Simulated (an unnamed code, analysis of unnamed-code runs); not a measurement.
## Na-H pair in ZnO: local vibrational mode, LDA

How near does this set-up come to the measured local vibrational mode? Subject: Na-H pair in ZnO. Set-up: LDA, 72-site cell, LDA lattice, 420 eV, k: the single point 1/4 1/4 1/4. The model is a cell of 72 host atoms with Na put on another atom's site and H put in between. The frequencies come from force constants among the defect atom and its neighbours, with the masses of the isotopes named. A local or semilocal functional is the cheapest first rung.

What was measured. O-H stretch, 1H: 3304 cm⁻¹ at 9 K, by FTIR absorption (“Critical increase in Na-doping facilitates acceptor band movements that yields ~180 meV shallow hole conduction in ZnO bulk crystals”, 2017, pmc:5341155). The runs below try to reproduce this.

Calculated with the unnamed code; plane-wave PAW DFT, LDA; relaxation of all atoms of a defect supercell.

## (1) Starting point

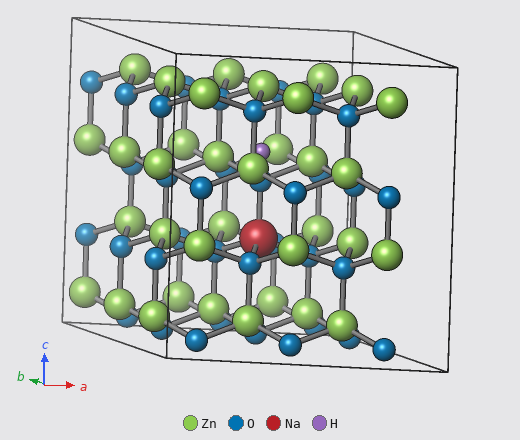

The starting structure, seen slightly off an axis (zinc green, oxygen blue, sodium red, hydrogen purple).

The cell holds 73 atoms: 35 Zn, 36 O, 1 Na and 1 H. Cell: a = 9.560 Å, b = 9.560 Å, c = 10.307 Å, α = 90.0°, β = 90.0°, γ = 120.0°. It derives from ZnO (space group P6_3mc). Nearest the centre at fractional (0.556, 0.444, 0.642): O39 at 0.48 Å, Na38 at 1.46 Å, H73 at 1.47 Å, Zn61 at 2.15 Å, Zn29 at 2.15 Å, Zn37 at 2.15 Å, O60 at 2.79 Å, O28 at 2.79 Å.

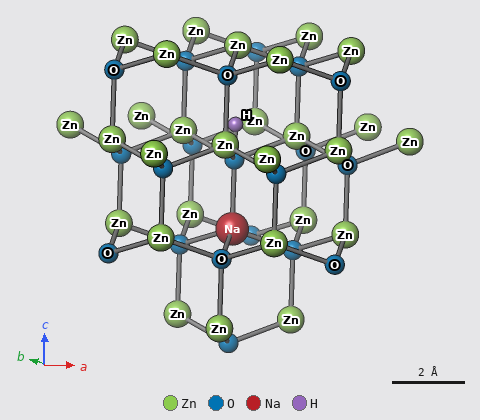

The atoms within 5 Å of the centre.

The host's primitive cell comes from a first run (plane-wave PAW DFT, LDA; relaxation of the host's cell and atoms): vectors of 3.187, 3.187 and 5.154 Å. That is 11.33 Å³ an atom, 4.8 % under the diffraction cell's volume. The supercell is built on it.

## (2) Relaxation, charge 0

Every later number rests on the structure around the defect, so the atoms are relaxed at the host's lattice first.

Input file relax/input.yaml:

```yaml
relax:
  f_tol: 0.01
  max_steps: 80
  random_displacement: { amplitude: 0.02, seed: 730 }
crystal:
  lattice:
    - [9.56031259, 0.0, 0.0]
    - [-4.78015629, 8.27947357, 0.0]
    - [0.0, 0.0, 10.30720213]
  atoms:
    - { symbol: Zn, position: [0.111111111, 0.222222222, 0.250171754] }
    - { symbol: Zn, position: [0.222222222, 0.111111111, 0.000171754] }
    - { symbol: O, position: [0.222222222, 0.111111111, 0.189333246] }
    - { symbol: O, position: [0.111111111, 0.222222222, 0.439333246] }
    - { symbol: Zn, position: [0.111111111, 0.222222222, 0.750171754] }
    - { symbol: Zn, position: [0.222222222, 0.111111111, 0.500171754] }
    - { symbol: O, position: [0.222222222, 0.111111111, 0.689333246] }
    - { symbol: O, position: [0.111111111, 0.222222222, 0.939333246] }
    - { symbol: Zn, position: [0.111111111, 0.555555556, 0.250171754] }
    - { symbol: Zn, position: [0.222222222, 0.444444444, 0.000171754] }
    - { symbol: O, position: [0.222222222, 0.444444444, 0.189333246] }
    - { symbol: O, position: [0.111111111, 0.555555556, 0.439333246] }
    - { symbol: Zn, position: [0.111111111, 0.555555556, 0.750171754] }
    - { symbol: Zn, position: [0.222222222, 0.444444444, 0.500171754] }
    - { symbol: O, position: [0.222222222, 0.444444444, 0.689333246] }
    - { symbol: O, position: [0.111111111, 0.555555556, 0.939333246] }
    - { symbol: Zn, position: [0.111111111, 0.888888889, 0.250171754] }
    - { symbol: Zn, position: [0.222222222, 0.777777778, 0.000171754] }
    - { symbol: O, position: [0.222222222, 0.777777778, 0.189333246] }
    - { symbol: O, position: [0.111111111, 0.888888889, 0.439333246] }
    - { symbol: Zn, position: [0.111111111, 0.888888889, 0.750171754] }
    - { symbol: Zn, position: [0.222222222, 0.777777778, 0.500171754] }
    - { symbol: O, position: [0.222222222, 0.777777778, 0.689333246] }
    - { symbol: O, position: [0.111111111, 0.888888889, 0.939333246] }
    - { symbol: Zn, position: [0.444444444, 0.222222222, 0.250171754] }
    - { symbol: Zn, position: [0.555555556, 0.111111111, 0.000171754] }
    - { symbol: O, position: [0.555555556, 0.111111111, 0.189333246] }
    - { symbol: O, position: [0.444444444, 0.222222222, 0.439333246] }
    - { symbol: Zn, position: [0.444444444, 0.222222222, 0.750171754] }
    - { symbol: Zn, position: [0.555555556, 0.111111111, 0.500171754] }
    - { symbol: O, position: [0.555555556, 0.111111111, 0.689333246] }
    - { symbol: O, position: [0.444444444, 0.222222222, 0.939333246] }
    - { symbol: Zn, position: [0.444444444, 0.555555556, 0.250171754] }
    - { symbol: Zn, position: [0.555555556, 0.444444444, 0.000171754] }
    - { symbol: O, position: [0.555555556, 0.444444444, 0.189333246] }
    - { symbol: O, position: [0.444444444, 0.555555556, 0.439333246] }
    - { symbol: Zn, position: [0.444444444, 0.555555556, 0.750171754] }
    - { symbol: Na, position: [0.555555556, 0.444444444, 0.500171754] }
    - { symbol: O, position: [0.555555556, 0.444444444, 0.689333246] }
    - { symbol: O, position: [0.444444444, 0.555555556, 0.939333246] }
    - { symbol: Zn, position: [0.444444444, 0.888888889, 0.250171754] }
    - { symbol: Zn, position: [0.555555556, 0.777777778, 0.000171754] }
    - { symbol: O, position: [0.555555556, 0.777777778, 0.189333246] }
    - { symbol: O, position: [0.444444444, 0.888888889, 0.439333246] }
    - { symbol: Zn, position: [0.444444444, 0.888888889, 0.750171754] }
    - { symbol: Zn, position: [0.555555556, 0.777777778, 0.500171754] }
    - { symbol: O, position: [0.555555556, 0.777777778, 0.689333246] }
    - { symbol: O, position: [0.444444444, 0.888888889, 0.939333246] }
    - { symbol: Zn, position: [0.777777778, 0.222222222, 0.250171754] }
    - { symbol: Zn, position: [0.888888889, 0.111111111, 0.000171754] }
    - { symbol: O, position: [0.888888889, 0.111111111, 0.189333246] }
    - { symbol: O, position: [0.777777778, 0.222222222, 0.439333246] }
    - { symbol: Zn, position: [0.777777778, 0.222222222, 0.750171754] }
    - { symbol: Zn, position: [0.888888889, 0.111111111, 0.500171754] }
    - { symbol: O, position: [0.888888889, 0.111111111, 0.689333246] }
    - { symbol: O, position: [0.777777778, 0.222222222, 0.939333246] }
    - { symbol: Zn, position: [0.777777778, 0.555555556, 0.250171754] }
    - { symbol: Zn, position: [0.888888889, 0.444444444, 0.000171754] }
    - { symbol: O, position: [0.888888889, 0.444444444, 0.189333246] }
    - { symbol: O, position: [0.777777778, 0.555555556, 0.439333246] }
    - { symbol: Zn, position: [0.777777778, 0.555555556, 0.750171754] }
    - { symbol: Zn, position: [0.888888889, 0.444444444, 0.500171754] }
    - { symbol: O, position: [0.888888889, 0.444444444, 0.689333246] }
    - { symbol: O, position: [0.777777778, 0.555555556, 0.939333246] }
    - { symbol: Zn, position: [0.777777778, 0.888888889, 0.250171754] }
    - { symbol: Zn, position: [0.888888889, 0.777777778, 0.000171754] }
    - { symbol: O, position: [0.888888889, 0.777777778, 0.189333246] }
    - { symbol: O, position: [0.777777778, 0.888888889, 0.439333246] }
    - { symbol: Zn, position: [0.777777778, 0.888888889, 0.750171754] }
    - { symbol: Zn, position: [0.888888889, 0.777777778, 0.500171754] }
    - { symbol: O, position: [0.888888889, 0.777777778, 0.689333246] }
    - { symbol: O, position: [0.777777778, 0.888888889, 0.939333246] }
    - { symbol: H, position: [0.555556, 0.444444, 0.784593] }
basis:
  ecutwfc: 420
  xc_grid: 2
hamiltonian:
  xc: lda
kpoints:
  mp_grid: { grid: [1, 1, 1], shift: [0.25, 0.25, 0.25] }
scf:
  occupations: { method: fermi_dirac, width: 0.01 }
  max_iter: 120
output:
  forces: true
checkpoint:
  write: "../relax.run"
  compress: false
  write_wavefunctions: true
  write_every: 100000
```

The run is started by

```sh
$ dft run input.yaml --threads 4 --pin off --max-ram 7536MiB --backend cpu --events-out ev --progress --plain --runs-dir out
```

Numbers of over 12 decimals in the logs are rounded to 6 here.

The log of the run:

```text
[... repeated set-up lines and file paths are left out, and long positions are rounded to six places ...]
Engine: dft, aarch64-unknown-linux-gnu
Pseudopotentials: kind: paw
Pseudopotential: Zn, paw, valence charge 12, recommended cutoff 420 eV (normal), Zn.paw
Pseudopotential: O, paw, valence charge 6, recommended cutoff 420 eV (normal), O.paw
Pseudopotential: Na, paw, valence charge 9, recommended cutoff 420 eV (normal), Na.paw
Pseudopotential: H, paw, valence charge 1, recommended cutoff 420 eV (normal), H.paw
Functional definition: SPW92
  exchange = slater_x
  correlation = pw_c
Crystal: 73 atoms, lattice volume = 815.860 Å³
Basis set: ecut = 420 eV, 15935 PW (Γ), exchange–correlation on 128×128×144 points (8 copies of the dense FFT grid, shifted against one another)
Bands: 396, of which v1, the nominal top of the filled ones, is band 323 counted from 1 (322 counted from 0)
Symmetry: 1 space group operations
k-points: 1
Non-local potential: Zn, projectors of the file, l = 0: 2, l = 1: 2, l = 2: 3, l = 3: 1
Non-local potential: O, projectors of the file, l = 0: 2, l = 1: 2, l = 2: 1
Non-local potential: Na, projectors of the file, l = 0: 3, l = 1: 2, l = 2: 1
Non-local potential: H, projectors of the file, l = 0: 2, l = 1: 1
PAW form: soft (Blöchl's): semilocal exchange-correlation on the pseudo side does not see the compensation charge
PAW frozen core: Zn, regenerated for the run's functional, and the local potential with it (the file was generated under x = pbe(κ = 0.804, μ = 0.219515), c = pbe(β = 0.066725))
PAW frozen core: O, regenerated for the run's functional, and the local potential with it (the file was generated under x = pbe(κ = 0.804, μ = 0.219515), c = pbe(β = 0.066725))
PAW frozen core: Na, regenerated for the run's functional, and the local potential with it (the file was generated under x = pbe(κ = 0.804, μ = 0.219515), c = pbe(β = 0.066725))
PAW one-centre angular grid: Zn, 590 points (default); XC on 64 Gauss nodes
PAW one-centre angular grid: O, 110 points (default); XC on 64 Gauss nodes
PAW one-centre angular grid: Na, 110 points (default); XC on 64 Gauss nodes
PAW one-centre angular grid: H, 110 points (default); XC on 64 Gauss nodes
Initial density: superposition of atomic densities (neutral atoms: chi_scale 0, normalization atom), corrected by the library's trained network
Initial wavefunctions: pseudopotential atomic-orbital guess
Functional: x = slater, c = lda
SCF iter   1: F=—  HF=-135105.927540 eV  |F-HF|=—  |Δ(HF+E_count)|=         —  Δρ=1.95e-2  dr2=2.62e0  ethr=1.77e-3  ⟨swp⟩=6.0  Hψ=1682  notcnv=0  defer=2
preconditioner: auto → Resta (q_TF=auto, 2.624 Å⁻¹)  ε∞=7.4  [insulator: Δε(μ)=2.004 eV  Ē_g=13.028 eV  σ=0.010 eV  W_gap=1.00  n_scr=236 (ndim 8)  ℏωp=33.0 eV  f_vac=0.031  D(μ)=0.00/eV (n_scr^D=0)  ε∞_Penn≈7.4]
SCF iter   2: F=—  HF=-135105.227080 eV  |F-HF|=—  |Δ(HF+E_count)|=   7.00e-1  Δρ=4.13e-3  dr2=6.32e-2  ethr=4.05e-4  ⟨swp⟩=2.0  Hψ=744  notcnv=0  defer=69
SCF iter   3: F=—  HF=-135105.210661 eV  |F-HF|=—  |Δ(HF+E_count)|=   1.64e-2  Δρ=2.29e-3  dr2=2.76e-2  ethr=9.78e-6  ⟨swp⟩=2.0  Hψ=653  notcnv=0  defer=69
SCF iter   4: F=—  HF=-135105.203801 eV  |F-HF|=—  |Δ(HF+E_count)|=   6.86e-3  Δρ=9.03e-4  dr2=4.60e-3  ethr=4.27e-6  ⟨swp⟩=2.0  Hψ=653  notcnv=0  defer=69
SCF iter   5: F=—  HF=-135105.201832 eV  |F-HF|=—  |Δ(HF+E_count)|=   1.97e-3  Δρ=2.20e-4  dr2=5.03e-4  ethr=7.13e-7  ⟨swp⟩=2.0  Hψ=651  notcnv=0  defer=69
SCF iter   6: F=—  HF=-135105.203080 eV  |F-HF|=—  |Δ(HF+E_count)|=   1.25e-3  Δρ=1.71e-4  dr2=1.87e-4  ethr=7.78e-8  ⟨swp⟩=3.0  Hψ=650  notcnv=0  defer=69
SCF iter   7: F=—  HF=-135105.203035 eV  |F-HF|=—  |Δ(HF+E_count)|=   4.53e-5  Δρ=3.23e-5  dr2=1.08e-5  ethr=2.90e-8  ⟨swp⟩=3.0  Hψ=652  notcnv=0  defer=69
SCF iter   8: F=—  HF=-135105.203034 eV  |F-HF|=—  |Δ(HF+E_count)|=   5.15e-7  Δρ=1.90e-5  dr2=3.25e-6  ethr=3.87e-10  ⟨swp⟩=4.0  Hψ=1329  notcnv=0
SCF iter   9: F=-135105.203033 eV  HF=-135105.203034 eV  |F-HF|=8.64e-7  |Δ(HF+E_count)|=   9.91e-8  Δρ=1.06e-5  dr2=1.12e-6  ethr=3.87e-10  ⟨swp⟩=4.0  Hψ=1223  notcnv=0
SCF 1 converged in 9 iterations: F = -135105.203033 eV  dr2 = 1.12e-6
  greatest PAW one-centre occupation: 1.003 electrons in one spin orbital (limit 2), on the Na atom at site 37 (counted from 0), in its partial waves of l = 1
relax step   1: F+E_penalty+E_count = -135105.20303329 eV  Δ(F+E_penalty+E_count) = +0.000e0 eV  max|allowed force component| = 2.930e0 eV/Å  Δτ_max = 0.0000 Å  (9 SCF iters, dr2 threshold 2.50e-6 eV, accepted)
[... the SCF cycles and remarks between the steps are left out from here to the last step ...]
relax step   2: F+E_penalty+E_count = -135106.40790729 eV  Δ(F+E_penalty+E_count) = -1.205e0 eV  max|allowed force component| = 1.656e0 eV/Å  Δτ_max = 0.1223 Å  (7 SCF iters, dr2 threshold 1.00e-4 eV, accepted)
relax step   3: F+E_penalty+E_count = -135107.19330988 eV  Δ(F+E_penalty+E_count) = -7.854e-1 eV  max|allowed force component| = 2.074e-1 eV/Å  Δτ_max = 0.1971 Å  (7 SCF iters, dr2 threshold 1.00e-4 eV, accepted)
relax step   4: F+E_penalty+E_count = -135107.21781704 eV  Δ(F+E_penalty+E_count) = -2.451e-2 eV  max|allowed force component| = 4.860e-2 eV/Å  Δτ_max = 0.0451 Å  (7 SCF iters, dr2 threshold 2.69e-6 eV, accepted)
relax step   5: F+E_penalty+E_count = -135107.21726039 eV  Δ(F+E_penalty+E_count) = +5.566e-4 eV  max|allowed force component| = 2.226e-1 eV/Å  Δτ_max = 0.0132 Å  (8 SCF iters, dr2 threshold 1.48e-7 eV, rejected (line search))
relax step   6: F+E_penalty+E_count = -135107.21940039 eV  Δ(F+E_penalty+E_count) = -1.583e-3 eV  max|allowed force component| = 1.806e-2 eV/Å  Δτ_max = 0.0065 Å  (8 SCF iters, accepted)
relax step   7: F+E_penalty+E_count = -135107.21958617 eV  Δ(F+E_penalty+E_count) = -1.858e-4 eV  max|allowed force component| = 1.049e-2 eV/Å  Δτ_max = 0.0178 Å  (7 SCF iters, accepted)
SCF iter   1: F=—  HF=-135107.219119 eV  |F-HF|=—  |Δ(HF+E_count)|=         —  Δρ=6.79e-4  dr2=1.48e-3  ethr=1.68e-6  ⟨swp⟩=6.0  Hψ=1102  notcnv=0  defer=67
SCF iter   2: F=—  HF=-135107.218549 eV  |F-HF|=—  |Δ(HF+E_count)|=   5.69e-4  Δρ=3.35e-4  dr2=3.55e-4  ethr=2.29e-7  ⟨swp⟩=2.0  Hψ=738  notcnv=0  defer=67
SCF iter   3: F=—  HF=-135107.218425 eV  |F-HF|=—  |Δ(HF+E_count)|=   1.25e-4  Δρ=4.88e-5  dr2=1.60e-5  ethr=5.50e-8  ⟨swp⟩=2.0  Hψ=650  notcnv=0  defer=67
SCF iter   4: F=—  HF=-135107.219573 eV  |F-HF|=—  |Δ(HF+E_count)|=   1.15e-3  Δρ=2.64e-5  dr2=4.46e-6  ethr=2.47e-9  ⟨swp⟩=2.0  Hψ=651  notcnv=0  defer=67
SCF iter   5: F=—  HF=-135107.219572 eV  |F-HF|=—  |Δ(HF+E_count)|=   4.67e-7  Δρ=7.31e-6  dr2=4.15e-7  ethr=6.91e-10  ⟨swp⟩=2.0  Hψ=650  notcnv=0  defer=67
SCF iter   6: F=—  HF=-135107.219572 eV  |F-HF|=—  |Δ(HF+E_count)|=   5.49e-8  Δρ=4.41e-6  dr2=1.41e-7  ethr=1.55e-11  ⟨swp⟩=5.0  Hψ=1479  notcnv=0
SCF iter   7: F=-135107.219572 eV  HF=-135107.219572 eV  |F-HF|=9.17e-9  |Δ(HF+E_count)|=   6.43e-8  Δρ=1.07e-6  dr2=1.61e-8  ethr=1.55e-11  ⟨swp⟩=4.0  Hψ=1266  notcnv=0
SCF 8 converged in 7 iterations: F = -135107.219572 eV  dr2 = 1.61e-8
relax step   8: F+E_penalty+E_count = -135107.21957198 eV  Δ(F+E_penalty+E_count) = +1.419e-5 eV  max|allowed force component| = 6.258e-3 eV/Å  Δτ_max = 0.0051 Å  (7 SCF iters, accepted)
NSCF: frozen V_eff on 1 k-points
the band table was solved once a step of the walk had ended and its energy, with any forces and stress, was formed, with the checks that follow a solve (1327 applications of the Hamiltonian). They found nothing against the state; [...]
SCF converged after 7 iterations
Free energy (F): -135107.219572 eV
Harris-Foulkes:  -135107.219572 eV  (|F-HF|=9.17e-9)
Internal energy: -135107.219572 eV  (E = F + TS)
E sigma→0 (E₀):  -135107.219572 eV
Fermi energy:    8.554037 eV
--- Per-component energies (eV) ---
  E_band       = 1008.405461
  E_kinetic    = 11031.372535
  E_local      = -70620.613931  (includes V_loc(G=0)·N_el)
  E_nonlocal   = 23690.410232
  E_hartree    = 28845.653322
  E_xc         = -7382.092485
  E_vxc        = -5269.597321  (∫ρ·V_xc dr)
  E_paw        = -67144.600915  (= ΣΔE_a)
  E_vpaw       = -15514.550528  (= ΣTr[D̂ρ^β])
  E_aug_tail   = 0.077282  (compensation charges beyond the density's cutoff)
  E_ewald      = -53585.555622
  E_core_change = 58.130010  (= ΣΔE_core)
  E_smearing   = -0.000000  (= −TS)
  E_closure    = 0.000000  (closes the sum)
  Σ components = -135107.219572   (vs F -135107.219572, Δ=0.00e0)
--- Forces (eV/Å), atoms counted from 1 ---
  atom   1  Zn    -0.00508413    -0.00381523    -0.00031625
  atom   2  Zn     0.00459113     0.00140895     0.00070734
  [... 25 atoms left out ...]
  atom  28  O      0.00192282    -0.00002280    -0.00022027
  atom  29  Zn    -0.00483173    -0.00204873    -0.00112520
  [... 1 atom left out ...]
  atom  31  O      0.00122738     0.00072828    -0.00112694
  [... 4 atoms left out ...]
  atom  36  O      0.00591616    -0.00067702     0.00287793
  atom  37  Zn    -0.00335449    -0.00381218     0.00111012
  atom  38  Na    -0.00553150    -0.00233841    -0.00190940
  atom  39  O      0.00157073    -0.00038577     0.00140435
  [... 20 atoms left out ...]
  atom  60  O      0.00596561     0.00294391    -0.00068967
  atom  61  Zn    -0.00240687    -0.00250481    -0.00072509
  [... 11 atoms left out ...]
  atom  73  H      0.00057222     0.00220575    -0.00074556
  max |Σ_I F_I| component: 5.98e-5 eV/Å
--- Band table (eV) ---
  k-point 0: bands = ["-40.8613", "-13.5390", "-13.4589", "-13.4581", [... 388 left out ...] "17.5740", "17.7071", "17.7848", "17.8530"]
--- Relaxed structure (8 steps of the walk, 7 accepted, 0 SCFs on fresh bases) ---
  F+E_penalty+E_count = -135107.21957198 eV   max|allowed force component| = 6.258e-3 eV/Å
  atoms:
    - { symbol: Zn, position: [0.111818, 0.222886, 0.248517] }
    - { symbol: Zn, position: [0.222225, 0.110652, -0.000417] }
    [... 25 atoms left out ...]
    - { symbol: O, position: [0.435953, 0.204409, 0.437222] }
    - { symbol: Zn, position: [0.432936, 0.199048, 0.749801] }
    [... 1 atom left out ...]
    - { symbol: O, position: [0.558296, 0.110449, 0.686978] }
    [... 4 atoms left out ...]
    - { symbol: O, position: [0.436145, 0.563850, 0.437122] }
    - { symbol: Zn, position: [0.432745, 0.567982, 0.749744] }
    - { symbol: Na, position: [0.555848, 0.444168, 0.510335] }
    - { symbol: O, position: [0.555679, 0.444798, 0.723760] }
    [... 20 atoms left out ...]
    - { symbol: O, position: [0.795463, 0.563857, 0.437252] }
    - { symbol: Zn, position: [0.801361, 0.567571, 0.749949] }
    [... 11 atoms left out ...]
    - { symbol: H, position: [0.555029, 0.444890, 0.819763] }
```

Elapsed: 2.2 min, on 4 threads of Arm Neoverse V2, shared host; peak memory 2 GiB.

[end of part 1 of 2]

[Logs are printed without paths, hosts, clocks, repeated set-up lines and the standing remarks that a program may print on its own settings, such as how far it seeks lower states.]

[Hosts, paths, dates, database ids (printed as entryN), source tags and the programs' standing remarks are cut or masked in the printed files.]

[For some hosts the program warned that the k-mesh of the response run may be too coarse for force constants and the static dielectric constant; such warnings are not shown here.]
